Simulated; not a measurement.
# Li_i (10-fold void) in LiMgVO4 (Cmcm), charge −1

Aim: the structure, spin and electronic states of Li_i (10-fold void) in LiMgVO4 (Cmcm) with charge −1. The model is a cell of 56 host atoms with 1 Li put in.

Method: plane-wave PAW DFT, PBEsol; relaxation and single points of a defect supercell at fixed charge in a uniform background.

**1. Set-up**

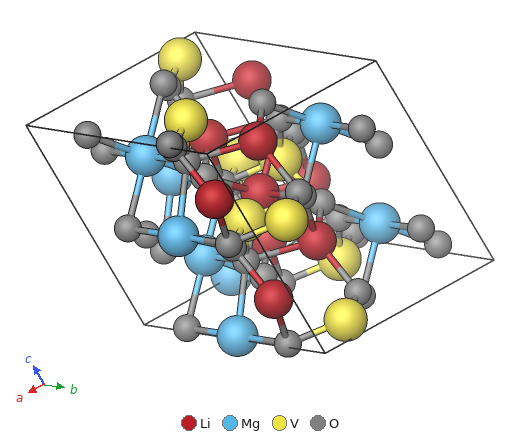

The cell as given, slightly off an axis (lithium red, magnesium blue, vanadium yellow, oxygen grey). Bonds to atoms that aren't drawn are left out. Some periodic images of atoms are drawn too.

The cell holds 57 atoms: 9 Li, 8 Mg, 8 V and 32 O. Cell: a = 10.594 Å, b = 8.385 Å, c = 10.248 Å, α = 68.5°, β = 47.4°, γ = 64.1°. It derives from LiMgVO4 (space group Cmcm). Nearest the centre at fractional (0.512, 0.488, 0.488): Li57 at 0.00 Å, V18 at 2.00 Å, V23 at 2.00 Å, O31 at 2.00 Å, O45 at 2.00 Å, Li2 at 2.09 Å, Li7 at 2.09 Å, O52 at 2.18 Å. The cell carries charge −1.

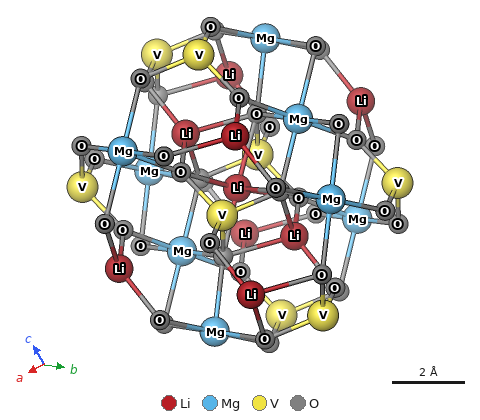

The atoms within 5 Å of the centre.

The host's dielectric constants go in as inputs: (3.63, 3.69, 3.60) for the electrons alone, (12.15, 8.58, 7.38) with the ions, computed on the host (DFPT, PBEsol).

The cell's shortest repeat is 8.4 Å.

The total moment is held at 2 μB.

**2. Geometry, PBEsol**

Random displacements of about 0.05 Å break the site symmetry at the start, so that the relaxation can reach a distorted minimum if there is one. Forces are taken at one point at (¼, ¼, ¼). The cell holds 1 electron more than the neutral one, with a uniform background that keeps it neutral on the whole. The moment is locked at 2 μB to get this spin state; other moments, where tried, are runs of their own.

Contents of qm1_M2.relax/input.yaml:

```yaml
crystal:
  lattice:
    - [0.0, 8.5717248, 6.22503206]
    - [5.61714234, 0.0, 6.22503206]
    - [5.61714234, 8.5717248, 0.0]
  atoms:
    - { symbol: Li, position: [0.4561773, 0.2938227, 0.2061773] }
    - { symbol: Li, position: [0.4561773, 0.2938227, 0.7061773] }
    - { symbol: Li, position: [0.9561773, 0.7938227, 0.2061773] }
    - { symbol: Li, position: [0.9561773, 0.7938227, 0.7061773] }
    - { symbol: Li, position: [0.0438227, 0.2061773, 0.2938227] }
    - { symbol: Li, position: [0.0438227, 0.2061773, 0.7938227] }
    - { symbol: Li, position: [0.5438227, 0.7061773, 0.2938227] }
    - { symbol: Li, position: [0.5438227, 0.7061773, 0.7938227] }
    - { symbol: Mg, position: [0.0, 0.5, 0.0] }
    - { symbol: Mg, position: [0.0, 0.5, 0.5] }
    - { symbol: Mg, position: [0.5, 0.0, 0.0] }
    - { symbol: Mg, position: [0.5, 0.0, 0.5] }
    - { symbol: Mg, position: [0.25, 0.75, 0.25] }
    - { symbol: Mg, position: [0.25, 0.75, 0.75] }
    - { symbol: Mg, position: [0.75, 0.25, 0.25] }
    - { symbol: Mg, position: [0.75, 0.25, 0.75] }
    - { symbol: V, position: [0.30234376, 0.44765624, 0.05234376] }
    - { symbol: V, position: [0.30234376, 0.44765624, 0.55234376] }
    - { symbol: V, position: [0.80234376, 0.94765624, 0.05234376] }
    - { symbol: V, position: [0.80234376, 0.94765624, 0.55234376] }
    - { symbol: V, position: [0.19765624, 0.05234376, 0.44765624] }
    - { symbol: V, position: [0.19765624, 0.05234376, 0.94765624] }
    - { symbol: V, position: [0.69765624, 0.55234376, 0.44765624] }
    - { symbol: V, position: [0.69765624, 0.55234376, 0.94765624] }
    - { symbol: O, position: [0.35567399, 0.61446977, 0.38553023] }
    - { symbol: O, position: [0.35567399, 0.61446977, 0.88553023] }
    - { symbol: O, position: [0.85567399, 0.11446977, 0.38553023] }
    - { symbol: O, position: [0.85567399, 0.11446977, 0.88553023] }
    - { symbol: O, position: [0.25754378, 0.99245622, 0.26235582] }
    - { symbol: O, position: [0.25754378, 0.99245622, 0.76235582] }
    - { symbol: O, position: [0.75754378, 0.49245622, 0.26235582] }
    - { symbol: O, position: [0.75754378, 0.49245622, 0.76235582] }
    - { symbol: O, position: [0.24245622, 0.50754378, 0.23764418] }
    - { symbol: O, position: [0.24245622, 0.50754378, 0.73764418] }
    - { symbol: O, position: [0.74245622, 0.00754378, 0.23764418] }
    - { symbol: O, position: [0.74245622, 0.00754378, 0.73764418] }
    - { symbol: O, position: [0.36446977, 0.10567399, 0.39432601] }
    - { symbol: O, position: [0.36446977, 0.10567399, 0.89432601] }
    - { symbol: O, position: [0.86446977, 0.60567399, 0.39432601] }
    - { symbol: O, position: [0.86446977, 0.60567399, 0.89432601] }
    - { symbol: O, position: [0.14432601, 0.88553023, 0.11446977] }
    - { symbol: O, position: [0.14432601, 0.88553023, 0.61446977] }
    - { symbol: O, position: [0.64432601, 0.38553023, 0.11446977] }
    - { symbol: O, position: [0.64432601, 0.38553023, 0.61446977] }
    - { symbol: O, position: [0.48764418, 0.26235582, 0.49245622] }
    - { symbol: O, position: [0.48764418, 0.26235582, 0.99245622] }
    - { symbol: O, position: [0.98764418, 0.76235582, 0.49245622] }
    - { symbol: O, position: [0.98764418, 0.76235582, 0.99245622] }
    - { symbol: O, position: [0.01235582, 0.23764418, 0.00754378] }
    - { symbol: O, position: [0.01235582, 0.23764418, 0.50754378] }
    - { symbol: O, position: [0.51235582, 0.73764418, 0.00754378] }
    - { symbol: O, position: [0.51235582, 0.73764418, 0.50754378] }
    - { symbol: O, position: [0.13553023, 0.39432601, 0.10567399] }
    - { symbol: O, position: [0.13553023, 0.39432601, 0.60567399] }
    - { symbol: O, position: [0.63553023, 0.89432601, 0.10567399] }
    - { symbol: O, position: [0.63553023, 0.89432601, 0.60567399] }
    - { symbol: Li, position: [0.512065, 0.487935, 0.487935] }
  host:
    repeats: [1, 1, 1]
    atoms:
      - { symbol: Li, position: [0.4561773, 0.2938227, 0.2061773] }
      - { symbol: Li, position: [0.4561773, 0.2938227, 0.7061773] }
      # ... 54 more atoms of the perfect host
total_charge: -1
basis:
  ecutwfc: 420
  xc_grid: 2
hamiltonian:
  xc: pbesol
kpoints:
  mp_grid: { grid: [1, 1, 1], shift: [0.25, 0.25, 0.25] }
magnetization:
  spin_polarized: true
  initial_magnetization: 2
  spin_locking: { lock_magnetization: hard }
scf:
  occupations: { method: fixed }
  max_iter: 60
output:
  forces: true
  charged_corrections:
    epsilon: [3.63, 3.69, 3.6]
    static_epsilon: [12.15, 8.58, 7.38]
    defect_position: [0.512065, 0.487935, 0.487935]
relax:
  f_tol: 0.02
  max_steps: 80
  random_displacement: { amplitude: 0.05, seed: 7483 }
checkpoint:
  write: "../qm1_M2.relax.run"
  compress: false
  write_wavefunctions: true
  write_every: 100000
```

The run is started by

```bash
dft run input.yaml --threads 4 --pin off --max-ram 7536MiB --backend cpu --events-out ev --progress --plain --runs-dir out
```

Numbers of over 12 decimals in the logs are rounded to 6 here.

Output:

```text
[... repeated set-up lines and file paths are left out, and long positions are rounded to six places ...]
Engine: dft, aarch64-unknown-linux-gnu
Pseudopotentials: kind: paw
Pseudopotential: Li, paw, valence charge 3, recommended cutoff 420 eV (normal), Li.paw
Pseudopotential: Mg, paw, valence charge 10, recommended cutoff 420 eV (normal), Mg.paw
Pseudopotential: V, paw, valence charge 13, recommended cutoff 420 eV (normal), V.paw
Pseudopotential: O, paw, valence charge 6, recommended cutoff 420 eV (normal), O.paw
Functional definition: PBEsol
  exchange = pbesol_x
  correlation = pbesol_c
Crystal: 57 atoms, lattice volume = 599.453 Å³
Basis set: ecut = 420 eV, 11639 PW (Γ), exchange–correlation on 144×120×144 points (8 copies of the dense FFT grid, shifted against one another)
Bands: 260, of which v1, the nominal top of the filled ones, is band 202 counted from 1 (201 counted from 0)
Symmetry: 1 space group operations
k-points: 1
Non-local potential: Li, projectors of the file, l = 0: 3, l = 1: 2, l = 2: 1
Non-local potential: Mg, projectors of the file, l = 0: 3, l = 1: 2, l = 2: 1
Non-local potential: V, projectors of the file, l = 0: 3, l = 1: 2, l = 2: 3, l = 3: 1
Non-local potential: O, projectors of the file, l = 0: 2, l = 1: 2, l = 2: 1
PAW form: soft (Blöchl's): semilocal exchange-correlation on the pseudo side does not see the compensation charge
PAW frozen core: Mg, regenerated for the run's functional, and the local potential with it (the file was generated under x = pbe(κ = 0.804, μ = 0.219515), c = pbe(β = 0.066725))
PAW frozen core: V, regenerated for the run's functional, and the local potential with it (the file was generated under x = pbe(κ = 0.804, μ = 0.219515), c = pbe(β = 0.066725))
PAW frozen core: O, regenerated for the run's functional, and the local potential with it (the file was generated under x = pbe(κ = 0.804, μ = 0.219515), c = pbe(β = 0.066725))
PAW one-centre angular grid: Li, 110 points (default); XC on 64 Gauss nodes
PAW one-centre angular grid: Mg, 110 points (default); XC on 64 Gauss nodes
PAW one-centre angular grid: V, 590 points (default); XC on 64 Gauss nodes
PAW one-centre angular grid: O, 110 points (default); XC on 64 Gauss nodes
Initial density: superposition of atomic densities (chi_scale 0.1, normalization cell, long waves kept (reshape's long-wave potential 0.17 eV rms))
Starting moments: Σ|m| = 2 μB on 57 of 57 sites
Initial wavefunctions: pseudopotential atomic-orbital guess
Functional: x = pbesol(κ = 0.804, μ = 0.123457), c = pbesol(β = 0.046)
SCF iter   1: F=—  HF=-58213.079755 eV  |F-HF|=—  |Δ(HF+E_count)|=         —  Δρ=5.94e-2 (↑5.94e-2 ↓4.61e-2)  dr2=8.68e1  dr2_m=1.11e0  M=2.000 μB ∫|m|=2.104 μB  β_m=0.30  ethr=3.10e-3  ⟨swp⟩=4.0  Hψ=1702  notcnv=0  defer=80
preconditioner: auto → Resta (q_TF=auto, 2.555 Å⁻¹)  ε∞=5.6  [insulator: Δε(μ)=0.186 eV  Ē_g=11.399 eV  n_scr=174 (ndim 8)  ℏωp=24.4 eV  f_vac=0.000  ε∞_Penn≈5.6]
spin=Collinear: Resta preconditioning applied to the charge; magnetization (m = ρ↑ − ρ↓) channel mixes plain (no charge-response kernel on spin).
SCF iter   2: F=—  HF=-58205.063319 eV  |F-HF|=—  |Δ(HF+E_count)|=    8.02e0  Δρ=3.90e-2 (↑3.90e-2 ↓3.24e-2)  dr2=2.92e1  dr2_m=7.53e-1  M=2.000 μB ∫|m|=2.070 μB  β_m=0.28  ethr=3.10e-3  ⟨swp⟩=2.0  Hψ=944  notcnv=0  defer=101
SCF iter   3: F=—  HF=-58203.444210 eV  |F-HF|=—  |Δ(HF+E_count)|=    1.62e0  Δρ=2.96e-2 (↑2.96e-2 ↓2.04e-2)  dr2=1.49e1  dr2_m=8.71e-1  M=2.000 μB ∫|m|=2.095 μB  β_m=0.34  ethr=3.10e-3  ⟨swp⟩=3.0  Hψ=864  notcnv=0  defer=107
SCF iter   4: F=—  HF=-58202.588597 eV  |F-HF|=—  |Δ(HF+E_count)|=   8.56e-1  Δρ=2.67e-2 (↑2.67e-2 ↓1.67e-2)  dr2=1.26e1  dr2_m=4.19e-1  M=2.000 μB ∫|m|=2.137 μB  β_m=0.30  ethr=3.10e-3  ⟨swp⟩=2.5  Hψ=876  notcnv=0  defer=87
SCF iter   5: F=—  HF=-58202.381662 eV  |F-HF|=—  |Δ(HF+E_count)|=   2.07e-1  Δρ=3.58e-2 (↑3.58e-2 ↓8.56e-3)  dr2=1.71e1  dr2_m=1.38e0  M=2.000 μB ∫|m|=2.287 μB  β_m=0.22  ethr=3.10e-3  ⟨swp⟩=2.5  Hψ=938  notcnv=0  defer=91
SCF iter   6: F=—  HF=-58201.549047 eV  |F-HF|=—  |Δ(HF+E_count)|=   8.33e-1  Δρ=1.63e-2 (↑1.63e-2 ↓4.89e-3)  dr2=2.71e0  dr2_m=3.13e-1  M=2.000 μB ∫|m|=2.233 μB  β_m=0.34  ethr=3.10e-3  ⟨swp⟩=1.5  Hψ=497  notcnv=0  defer=95
SCF iter   7: F=—  HF=-58201.529075 eV  |F-HF|=—  |Δ(HF+E_count)|=   2.00e-2  Δρ=1.00e-2 (↑1.00e-2 ↓4.36e-3)  dr2=1.42e0  dr2_m=9.51e-2  M=2.000 μB ∫|m|=2.227 μB  β_m=0.33  ethr=6.71e-4  ⟨swp⟩=2.0  Hψ=584  notcnv=0  defer=87
SCF iter   8: F=—  HF=-58201.487711 eV  |F-HF|=—  |Δ(HF+E_count)|=   4.14e-2  Δρ=6.03e-3 (↑6.03e-3 ↓2.43e-3)  dr2=4.79e-1  dr2_m=3.91e-2  M=2.000 μB ∫|m|=2.228 μB  β_m=0.36  ethr=3.51e-4  ⟨swp⟩=2.0  Hψ=443  notcnv=0  defer=107
SCF iter   9: F=—  HF=-58201.509077 eV  |F-HF|=—  |Δ(HF+E_count)|=   2.14e-2  Δρ=5.46e-3 (↑5.46e-3 ↓2.25e-3)  dr2=4.38e-1  dr2_m=2.40e-2  M=2.000 μB ∫|m|=2.236 μB  β_m=0.30  ethr=1.18e-4  ⟨swp⟩=2.0  Hψ=626  notcnv=0  defer=110
SCF iter  10: F=—  HF=-58201.497515 eV  |F-HF|=—  |Δ(HF+E_count)|=   1.16e-2  Δρ=4.63e-3 (↑4.63e-3 ↓1.03e-3)  dr2=2.26e-1  dr2_m=2.77e-2  M=2.000 μB ∫|m|=2.260 μB  β_m=0.32  ethr=1.08e-4  ⟨swp⟩=2.0  Hψ=499  notcnv=0  defer=111
SCF iter  11: F=—  HF=-58201.508620 eV  |F-HF|=—  |Δ(HF+E_count)|=   1.11e-2  Δρ=4.58e-3 (↑4.58e-3 ↓9.84e-4)  dr2=2.63e-1  dr2_m=2.30e-2  M=2.000 μB ∫|m|=2.297 μB  β_m=0.25  ethr=5.59e-5  ⟨swp⟩=2.0  Hψ=516  notcnv=0  defer=112
SCF iter  12: F=—  HF=-58201.501589 eV  |F-HF|=—  |Δ(HF+E_count)|=   7.03e-3  Δρ=1.90e-3 (↑1.90e-3 ↓5.07e-4)  dr2=4.13e-2  dr2_m=4.56e-3  M=2.000 μB ∫|m|=2.281 μB  β_m=0.28  ethr=5.59e-5  ⟨swp⟩=2.0  Hψ=438  notcnv=0  defer=112
SCF iter  13: F=—  HF=-58201.502056 eV  |F-HF|=—  |Δ(HF+E_count)|=   4.67e-4  Δρ=6.41e-4 (↑6.41e-4 ↓3.68e-4)  dr2=4.01e-3  dr2_m=5.22e-4  M=2.000 μB ∫|m|=2.284 μB  β_m=0.43  ethr=1.02e-5  ⟨swp⟩=2.0  Hψ=515  notcnv=0  defer=110
SCF iter  14: F=—  HF=-58201.504753 eV  |F-HF|=—  |Δ(HF+E_count)|=   2.70e-3  Δρ=1.70e-3 (↑1.70e-3 ↓3.09e-4)  dr2=3.22e-2  dr2_m=3.43e-3  M=2.000 μB ∫|m|=2.285 μB  β_m=0.43  ethr=9.93e-7  ⟨swp⟩=2.0  Hψ=822  notcnv=0  defer=112
SCF iter  15: F=—  HF=-58201.504685 eV  |F-HF|=—  |Δ(HF+E_count)|=   6.80e-5  Δρ=1.13e-3 (↑1.13e-3 ↓2.03e-4)  dr2=1.40e-2  dr2_m=1.51e-3  M=2.000 μB ∫|m|=2.295 μB  β_m=0.32  ethr=9.93e-7  ⟨swp⟩=2.0  Hψ=774  notcnv=0  defer=112
SCF iter  16: F=—  HF=-58201.504273 eV  |F-HF|=—  |Δ(HF+E_count)|=   4.12e-4  Δρ=3.25e-4 (↑3.25e-4 ↓1.14e-4)  dr2=1.40e-3  dr2_m=9.93e-5  M=2.000 μB ∫|m|=2.292 μB  β_m=0.30  ethr=9.93e-7  ⟨swp⟩=1.5  Hψ=489  notcnv=0  defer=112
[...]
SCF iter   4: F=—  HF=-58204.306299 eV  |F-HF|=—  |Δ(HF+E_count)|=   3.24e-5  Δρ=4.05e-4 (↑4.05e-4 ↓1.07e-4)  dr2=1.73e-3  dr2_m=2.12e-4  M=2.000 μB ∫|m|=2.369 μB  β_m=0.22  ethr=6.85e-7  ⟨swp⟩=1.0  Hψ=430  notcnv=0  defer=90
SCF iter   5: F=—  HF=-58204.306275 eV  |F-HF|=—  |Δ(HF+E_count)|=   2.36e-5  Δρ=1.32e-4 (↑1.32e-4 ↓6.36e-5)  dr2=2.58e-4  dr2_m=1.62e-5  M=2.000 μB ∫|m|=2.367 μB  β_m=0.20  ethr=4.28e-7  ⟨swp⟩=1.0  Hψ=430  notcnv=0  defer=90
SCF iter   6: F=—  HF=-58204.306217 eV  |F-HF|=—  |Δ(HF+E_count)|=   5.87e-5  Δρ=3.91e-5 (↑3.91e-5 ↓3.34e-5)  dr2=2.67e-5  dr2_m=6.75e-7  M=2.000 μB ∫|m|=2.367 μB  β_m=0.26  ethr=6.39e-8  ⟨swp⟩=1.5  Hψ=431  notcnv=0  defer=90
SCF iter   7: F=—  HF=-58204.307023 eV  |F-HF|=—  |Δ(HF+E_count)|=   8.06e-4  Δρ=2.33e-5 (↑2.33e-5 ↓1.46e-5)  dr2=6.74e-6  dr2_m=5.25e-7  M=2.000 μB ∫|m|=2.367 μB  β_m=0.50  ethr=6.60e-9  ⟨swp⟩=2.0  Hψ=691  notcnv=0  defer=90
SCF iter   8: F=—  HF=-58204.307024 eV  |F-HF|=—  |Δ(HF+E_count)|=   5.55e-7  Δρ=2.43e-5 (↑2.43e-5 ↓1.27e-5)  dr2=9.48e-6  dr2_m=3.91e-7  M=2.000 μB ∫|m|=2.367 μB  β_m=0.38  ethr=1.67e-9  ⟨swp⟩=2.0  Hψ=763  notcnv=0  defer=90
SCF iter   9: F=—  HF=-58204.307023 eV  |F-HF|=—  |Δ(HF+E_count)|=   6.11e-7  Δρ=5.71e-6 (↑5.71e-6 ↓4.52e-6)  dr2=5.30e-7  dr2_m=3.14e-8  M=2.000 μB ∫|m|=2.367 μB  β_m=0.38  ethr=1.67e-9  ⟨swp⟩=2.0  Hψ=676  notcnv=0  defer=90
SCF iter  10: F=—  HF=-58204.307023 eV  |F-HF|=—  |Δ(HF+E_count)|=   8.75e-8  Δρ=4.10e-6 (↑4.10e-6 ↓2.39e-6)  dr2=1.87e-7  dr2_m=2.33e-8  M=2.000 μB ∫|m|=2.367 μB  β_m=0.43  ethr=1.31e-10  ⟨swp⟩=2.0  Hψ=587  notcnv=0  defer=90
SCF iter  11: F=—  HF=-58204.307023 eV  |F-HF|=—  |Δ(HF+E_count)|=   2.56e-8  Δρ=3.78e-6 (↑3.78e-6 ↓1.74e-6)  dr2=1.78e-7  dr2_m=1.79e-8  M=2.000 μB ∫|m|=2.367 μB  β_m=0.42  ethr=2.48e-11  ⟨swp⟩=3.0  Hψ=1173  notcnv=0
SCF iter  12: F=—  HF=-58204.307023 eV  |F-HF|=—  |Δ(HF+E_count)|=   1.96e-8  Δρ=5.64e-6 (↑5.64e-6 ↓1.45e-6)  dr2=3.88e-7  dr2_m=3.31e-8  M=2.000 μB ∫|m|=2.367 μB  β_m=0.31  ethr=4.40e-11  ⟨swp⟩=2.0  Hψ=674  notcnv=0  defer=90
iter 13 did not close the SCF: its close was put off for a magnetic moment that had not settled (scf_convergence_deferred on its scf_iter line)
SCF iter  13: F=-58204.307023 eV  HF=-58204.307023 eV  |F-HF|=4.53e-8  |Δ(HF+E_count)|=   7.53e-9  Δρ=2.07e-6 (↑2.07e-6 ↓7.20e-7)  dr2=5.57e-8  dr2_m=4.71e-9  M=2.000 μB ∫|m|=2.367 μB  β_m=0.25  ethr=2.48e-11  ⟨swp⟩=2.0  Hψ=1126  notcnv=0
SCF iter  14: F=-58204.307023 eV  HF=-58204.307023 eV  |F-HF|=2.60e-9  |Δ(HF+E_count)|=  6.40e-10  Δρ=7.09e-7 (↑7.09e-7 ↓3.82e-7)  dr2=7.43e-9  dr2_m=6.57e-10  M=2.000 μB ∫|m|=2.367 μB  ethr=1.38e-11  ⟨swp⟩=1.0  Hψ=958  notcnv=0
SCF 7 converged in 14 iterations: F = -58204.307023 eV  dr2 = 7.43e-9
relax step   7: F+E_penalty+E_count = -58204.30702306 eV  Δ(F+E_penalty+E_count) = -7.426e-4 eV  max|allowed force component| = 1.386e-2 eV/Å  Δτ_max = 0.0086 Å  (14 SCF iters, accepted)
NSCF: frozen V_eff on 1 k-points
the band table was solved once a step of the walk had ended and its energy, with any forces and stress, was formed, with the checks that follow a solve (2135 applications of the Hamiltonian). They found nothing against the state; [...]
SCF converged after 14 iterations
Stability checked in part: among states of this total moment the steps that led to this state did not find it unstable. No probe was made; neither looks for a lower state of another moment (fixed_total_moment; see scf.lower_state_search)
Magnetization: 2.0000 μB (203.0000 up, 201.0000 down)
Absolute magnetization: 2.3722 μB (∫|ρ↑−ρ↓|, with the PAW one-centre terms)
Spin contamination: 0.0106 ħ² per cell (⟨S²⟩ above its minimum at these occupations)
Per-site moments (μB) at R_I (Å): [(0.000536782, 0.791958), (0.00172053, 0.764015), (0.000822985, 0.762600), [... 54 left out ...]
Free energy (F): -58204.307023 eV
Harris-Foulkes:  -58204.307023 eV  (|F-HF|=2.60e-9)
Internal energy: -58204.307023 eV  (E = F + TS)
E sigma→0 (E₀):  -58204.307023 eV
Fermi energy:    8.847806 (↑ 8.847806, ↓ 5.407157) eV
--- Per-component energies (eV) ---
  E_band       = -5810.928231
  E_kinetic    = 9135.037158
  E_local      = -35904.671472  (includes V_loc(G=0)·N_el)
  E_nonlocal   = 1632.472227
  E_hartree    = 13549.161100
  E_xc         = -3712.627550
  E_vxc        = -4758.683616  (∫ρ·V_xc dr)
  E_paw        = -15977.413849  (= ΣΔE_a)
  E_vpaw       = -3013.484910  (= ΣTr[D̂ρ^β])
  E_aug_tail   = 0.081070  (compensation charges beyond the density's cutoff)
  E_ewald      = -26929.143251
  E_core_change = 2.797544  (= ΣΔE_core)
  E_smearing   = -0.000000  (= −TS)
  E_closure    = -0.000000  (closes the sum)
  E_deformation_potential = -15.950215  (in the stress; not in F)
  Σ components = -58204.307023   (vs F -58204.307023, Δ=0.00e0)
--- Forces (eV/Å), atoms counted from 1 ---
  atom   1  Li    -0.00039089    -0.00045206    -0.00095619
  atom   2  Li    -0.00134605     0.00121813    -0.00559712
  [... 4 atoms left out ...]
  atom   7  Li    -0.00096243     0.00100097     0.00288962
  [... 10 atoms left out ...]
  atom  18  V     -0.00613092     0.00241827     0.00062984
  [... 4 atoms left out ...]
  atom  23  V     -0.01385812     0.00173971     0.00053047
  [... 1 atom left out ...]
  atom  25  O     -0.00003015    -0.00254784     0.00683888
  [... 5 atoms left out ...]
  atom  31  O      0.00132921     0.00100170     0.00207671
  [... 2 atoms left out ...]
  atom  34  O      0.00471828     0.00566050    -0.00139342
  [... 10 atoms left out ...]
  atom  45  O      0.00095507     0.00292720    -0.00390178
  [... 6 atoms left out ...]
  atom  52  O      0.00395825    -0.00403283    -0.00087856
  [... 4 atoms left out ...]
  atom  57  Li    -0.00216912    -0.00112640     0.00007938
  max |Σ_I F_I| component: 2.49e-5 eV/Å
--- Charged-cell corrections in eV (Makov–Payne, q = -1.000 e, ε = [12.150, 8.580, 7.380]) ---
  F (periodic)     = -58204.307023  (uncorrected; the corrections below are reported, never added to it)
  E_corr1          = +0.266744  (monopole, q²α_M/2ε̄L, of the cell on which ε is isotropic)
  F Makov-Payne    = -58204.040279  (F + E_corr1; no measured alignment; for a localised charge, not one spread in a band: unchecked)
  no potential alignment in this run, which stands beside a crystal: run the host's input off dft write-host-input, and read the two finished runs by dft place-levels (neither reads a slab, a wire or a sheet, whose cell leaves a vacuum)
--- Band table (eV) ---
  k-point 0 ↑: bands = ["-66.6672", "-66.6651", "-66.6631", "-66.6627", [... 252 left out ...] "15.6846", "15.8722", "15.9774", "16.1046"]
  k-point 0 ↓: bands = ["-66.6668", "-66.6647", "-66.6628", "-66.6624", [... 252 left out ...] "15.7094", "15.9055", "16.0250", "16.1265"]
--- Relaxed structure (7 steps of the walk, 7 accepted, 0 SCFs on fresh bases) ---
  F+E_penalty+E_count = -58204.30702306 eV   max|allowed force component| = 1.386e-2 eV/Å
  atoms:
    - { symbol: Li, position: [0.461957, 0.291713, 0.199557] }
    - { symbol: Li, position: [0.448300, 0.282081, 0.717486] }
    [... 4 atoms left out ...]
    - { symbol: Li, position: [0.551616, 0.718787, 0.281941] }
    [... 10 atoms left out ...]
    - { symbol: V, position: [0.279674, 0.441271, 0.557865] }
    [... 4 atoms left out ...]
    - { symbol: V, position: [0.720353, 0.559513, 0.441487] }
    [... 1 atom left out ...]
    - { symbol: O, position: [0.358469, 0.609553, 0.390494] }
    [... 5 atoms left out ...]
    - { symbol: O, position: [0.750545, 0.499067, 0.264171] }
    [... 2 atoms left out ...]
    - { symbol: O, position: [0.249571, 0.501694, 0.735072] }
    [... 10 atoms left out ...]
    - { symbol: O, position: [0.486975, 0.264257, 0.497595] }
    [... 6 atoms left out ...]
    - { symbol: O, position: [0.513162, 0.736534, 0.501593] }
    [... 4 atoms left out ...]
    - { symbol: Li, position: [0.500070, 0.500324, 0.499652] }
```

It took 3.1 min on 4 threads of Arm Neoverse V1, shared host; peak memory 2 GiB.

[end of part 1 of 2]

[Logs are printed without paths, hosts, clocks, repeated set-up lines and the standing remarks that a program may print on its own settings, such as how far it seeks lower states.]

[Hosts, paths, dates, database ids (printed as entryN), source tags and the programs' standing remarks are cut or masked in the printed files.]

[A defect's name tells the site on which it was built; relaxed atoms can leave that site.]

[For some hosts the program warned that the k-mesh of the response run may be too coarse for force constants and the static dielectric constant; such warnings are not shown here.]
